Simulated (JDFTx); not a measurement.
## Run report: CsPbCl$_{3}$, band-structure run

System: CsPbCl$_{3}$ (5 atoms in the cell).
Method: Kohn-Sham DFT of a periodic cell, PBE, PseudoDojo-SR-PBE-0.5-standard + PseudoDojo-SR-PBE-0.4.1-standard, no spin polarisation (JDFTx 1.7.0 (patched build)).

The structure derives from an entry of the Crystallography Open Database.

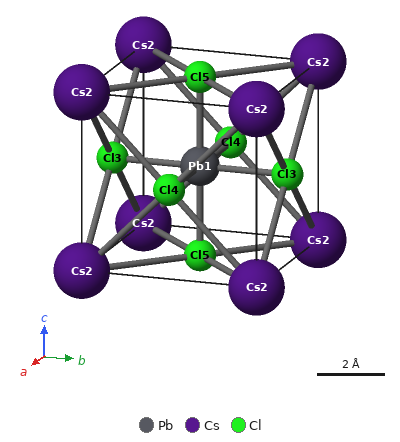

The structure as given in the input (ball-and-stick view of the cell of the calculation, seen slightly off an axis; atoms are numbered from 1 in the order of the input). An atom can appear more than once, as a periodic image.

The input:
```
lattice \
    5.6050000000     0.0000000000     0.0000000000 \
    0.0000000000     5.6050000000     0.0000000000 \
    0.0000000000     0.0000000000     5.6050000000
latt-scale 1.889726124626 1.889726124626 1.889726124626
coords-type Lattice
ion Pb     0.5000000000     0.5000000000     0.5000000000 1
ion Cs     0.0000000000     0.0000000000     0.0000000000 1
ion Cl     0.5000000000     0.0000000000     0.5000000000 1
ion Cl     0.0000000000     0.5000000000     0.5000000000 1
ion Cl     0.5000000000     0.5000000000     0.0000000000 1

ion-species pseudo/Pb.upf
ion-species pseudo/Cs.upf
ion-species pseudo/Cl.upf
elec-cutoff 29 232
elec-ex-corr gga-PBE
elec-smearing Fermi 0.0018374661
elec-n-bands 30
electronic-minimize nIterations 30 energyDiffThreshold 1e-06
davidson-band-ratio 1.3
forces-output-coords Cartesian
include path.kpoints
symmetries none
fix-electron-density run.$VAR

dump-name bands.$VAR
dump End Ecomponents EigStats BandEigs Kpoints Forces
```

File path.kpoints:
```
kpoint +0.0000000000 +0.0000000000 +0.0000000000 0.020000000000
kpoint +0.0000000000 +0.0833333333 +0.0000000000 0.020000000000
kpoint +0.0000000000 +0.1666666667 +0.0000000000 0.020000000000
kpoint +0.0000000000 +0.2500000000 +0.0000000000 0.020000000000
kpoint +0.0000000000 +0.3333333333 +0.0000000000 0.020000000000
kpoint +0.0000000000 +0.4166666667 +0.0000000000 0.020000000000
kpoint +0.0000000000 +0.5000000000 +0.0000000000 0.020000000000
kpoint +0.0833333333 +0.5000000000 +0.0000000000 0.020000000000
kpoint +0.1666666667 +0.5000000000 +0.0000000000 0.020000000000
kpoint +0.2500000000 +0.5000000000 +0.0000000000 0.020000000000
kpoint +0.3333333333 +0.5000000000 +0.0000000000 0.020000000000
kpoint +0.4166666667 +0.5000000000 +0.0000000000 0.020000000000
kpoint +0.5000000000 +0.5000000000 +0.0000000000 0.020000000000
kpoint +0.4444444444 +0.4444444444 +0.0000000000 0.020000000000
kpoint +0.3888888889 +0.3888888889 +0.0000000000 0.020000000000
kpoint +0.3333333333 +0.3333333333 +0.0000000000 0.020000000000
kpoint +0.2777777778 +0.2777777778 +0.0000000000 0.020000000000
kpoint +0.2222222222 +0.2222222222 +0.0000000000 0.020000000000
kpoint +0.1666666667 +0.1666666667 +0.0000000000 0.020000000000
kpoint +0.1111111111 +0.1111111111 +0.0000000000 0.020000000000
kpoint +0.0555555556 +0.0555555556 +0.0000000000 0.020000000000
kpoint +0.0000000000 +0.0000000000 +0.0000000000 0.020000000000
kpoint +0.0454545455 +0.0454545455 +0.0454545455 0.020000000000
kpoint +0.0909090909 +0.0909090909 +0.0909090909 0.020000000000
kpoint +0.1363636364 +0.1363636364 +0.1363636364 0.020000000000
kpoint +0.1818181818 +0.1818181818 +0.1818181818 0.020000000000
kpoint +0.2272727273 +0.2272727273 +0.2272727273 0.020000000000
kpoint +0.2727272727 +0.2727272727 +0.2727272727 0.020000000000
kpoint +0.3181818182 +0.3181818182 +0.3181818182 0.020000000000
kpoint +0.3636363636 +0.3636363636 +0.3636363636 0.020000000000
kpoint +0.4090909091 +0.4090909091 +0.4090909091 0.020000000000
kpoint +0.4545454545 +0.4545454545 +0.4545454545 0.020000000000
kpoint +0.5000000000 +0.5000000000 +0.5000000000 0.020000000000
kpoint +0.4500000000 +0.5000000000 +0.4500000000 0.020000000000
kpoint +0.4000000000 +0.5000000000 +0.4000000000 0.020000000000
kpoint +0.3500000000 +0.5000000000 +0.3500000000 0.020000000000
kpoint +0.3000000000 +0.5000000000 +0.3000000000 0.020000000000
kpoint +0.2500000000 +0.5000000000 +0.2500000000 0.020000000000
kpoint +0.2000000000 +0.5000000000 +0.2000000000 0.020000000000
kpoint +0.1500000000 +0.5000000000 +0.1500000000 0.020000000000
kpoint +0.1000000000 +0.5000000000 +0.1000000000 0.020000000000
kpoint +0.0500000000 +0.5000000000 +0.0500000000 0.020000000000
kpoint +0.0000000000 +0.5000000000 +0.0000000000 0.020000000000
kpoint +0.5000000000 +0.5000000000 +0.0000000000 0.020000000000
kpoint +0.5000000000 +0.5000000000 +0.0833333333 0.020000000000
kpoint +0.5000000000 +0.5000000000 +0.1666666667 0.020000000000
kpoint +0.5000000000 +0.5000000000 +0.2500000000 0.020000000000
kpoint +0.5000000000 +0.5000000000 +0.3333333333 0.020000000000
kpoint +0.5000000000 +0.5000000000 +0.4166666667 0.020000000000
kpoint +0.5000000000 +0.5000000000 +0.5000000000 0.020000000000
```

Run on 1 thread of AMD EPYC (Zen 5), 32 GiB of memory available, shared host.

Launched with:
```bash
jdftx -c 1 -i bands.in -o bands.out
```

Output:
```
*************** JDFTx 1.7.0 (patched build) ***************

Input parsed successfully to the following command list (including defaults):
[... the input with its defaults ...]

---------- Initializing the Grid ----------
R =
[      10.5919            0            0  ]
[            0      10.5919            0  ]
[            0            0      10.5919  ]
unit cell volume = 1188.29
G =
[   0.593206          0          0  ]
[          0   0.593206          0  ]
[          0          0   0.593206  ]
Minimum fftbox size, Smin = [  76  76  76  ]
Chosen fftbox size, S = [  80  80  80  ]

---------- Initializing tighter grid for wavefunction operations ----------
R =
[      10.5919            0            0  ]
[            0      10.5919            0  ]
[            0            0      10.5919  ]
unit cell volume = 1188.29
G =
[   0.593206          0          0  ]
[          0   0.593206          0  ]
[          0          0   0.593206  ]
Minimum fftbox size, Smin = [  52  52  52  ]
Chosen fftbox size, S = [  54  54  54  ]

---------- Exchange Correlation functional ----------
Initalized PBE GGA exchange.
Initalized PBE GGA correlation.

---------- Setting up pseudopotentials ----------
Width of ionic core gaussian charges (only for fluid interactions / plotting) set to 0

Reading pseudopotential file 'pseudo/Pb.upf':
  'Pb' pseudopotential, 'PBE' functional
  Generated using ONCVPSP code by D. R. Hamann
  14 valence electrons, 3 orbitals, 6 projectors, 1001 radial grid points, with lMax = 2
    5D    l: 2   occupation: 10.0   eigenvalue: -0.778248
    6S    l: 0   occupation:  2.0   eigenvalue: -0.442471
    6P    l: 1   occupation:  2.0   eigenvalue: -0.128539
  Core radius for overlap checks: 2.30 bohrs.

Reading pseudopotential file 'pseudo/Cs.upf':
  'Cs' pseudopotential, 'PBE' functional
  Generated using ONCVPSP code by D. R. Hamann
  9 valence electrons, 3 orbitals, 8 projectors, 1001 radial grid points, with lMax = 3
    5S    l: 0   occupation:  2.0   eigenvalue: -0.982388
    5P    l: 1   occupation:  6.0   eigenvalue: -0.496786
    6S    l: 0   occupation:  1.0   eigenvalue: -0.076670
  WARNING: large normalization error in atomic orbital 2s (integral: 0.961980).
  Core radius for overlap checks: 2.04 bohrs.

Reading pseudopotential file 'pseudo/Cl.upf':
  'Cl' pseudopotential, 'PBE' functional
  Generated using ONCVPSP code by D. R. Hamann
  7 valence electrons, 2 orbitals, 6 projectors, 1001 radial grid points, with lMax = 2
    3S    l: 0   occupation:  2.0   eigenvalue: -0.760417
    3P    l: 1   occupation:  5.0   eigenvalue: -0.315867
  Core radius for overlap checks: 1.71 bohrs.

Initialized 3 species with 5 total atoms.

Folded 50 k-points by 1x1x1 to 50 k-points.

---------- Setting up k-points, bands, fillings ----------
No reducable k-points.
Computing the number of bands and number of electrons
Calculating initial fillings.
nElectrons:  44.000000   nBands: 30   nStates: 50

----- Setting up reduced wavefunction bases (one per k-point) -----
average nbasis = 8869.800 , ideal nbasis = 8863.688

---------- Setting up ewald sum ----------
Optimum gaussian width for ewald sums = 3.231391 bohr.
Real space sum over 729 unit cells with max indices [  4  4  4  ]
Reciprocal space sum over 2197 terms with max indices [  6  6  6  ]

---------- Allocating electronic variables ----------
Reading n from file 'run.n' ... done
Initializing wave functions:  linear combination of atomic orbitals
Note: number of bands (30) exceeds available atomic orbitals (26)

----------- Band structure minimization -------------
Minimization will be done independently for each quantum number.

---- Minimization of quantum number:     0  [ +0.0000000 +0.0000000 +0.0000000 ]  0.040000000 ----
BandDavidson: Iter:   0  Eband: -0.001339632636275
BandDavidson: Iter:   1  Eband: -0.034386800573285  dEband: -3.304717e-02
BandDavidson: Iter:   2  Eband: -0.051158800126145  dEband: -1.677200e-02
BandDavidson: Iter:   3  Eband: -0.058728528797981  dEband: -7.569729e-03
[... 1001 lines of inner loops ...]
BandDavidson: Iter:  17  Eband: -0.064220845578459  dEband: -1.047108e-06
BandDavidson: Iter:  18  Eband: -0.064221575547759  dEband: -7.299693e-07
BandDavidson: Converged (dEband<1.000000e-06)
	FillingsUpdate:  mu: +0.188558209  nElectrons: 44.000000

Dumping 'bands.eigStats' ...
	eMin: -0.631095 at state 0 ( [ +0.000000 +0.000000 +0.000000 ] spin 0 )
	HOMO: +0.153899 at state 32 ( [ +0.500000 +0.500000 +0.500000 ] spin 0 )
	mu  : +0.188558
	LUMO: +0.225674 at state 49 ( [ +0.500000 +0.500000 +0.500000 ] spin 0 )
	eMax: +0.406357 at state 6 ( [ +0.000000 +0.500000 +0.000000 ] spin 0 )
	HOMO-LUMO gap: +0.071776
	Optical gap  : +0.071776 at state 32 ( [ +0.500000 +0.500000 +0.500000 ] spin 0 )
Done!
```

Key numbers:

- outcome: converged
- space group (tolerance 0.01 Å): Pm-3m (221)
- electrons treated: 44
- gap on the band path: 1.95 eV
- wall time: 2.3 min
- peak memory: 0.33 GiB

Remarks:

Notes on the run: WARNING: large normalization error in atomic orbital 2s (integral: 0.961980). Points of doubt noted for this run: coarse mesh. Spin–orbit coupling is left out, which matters for Pb.
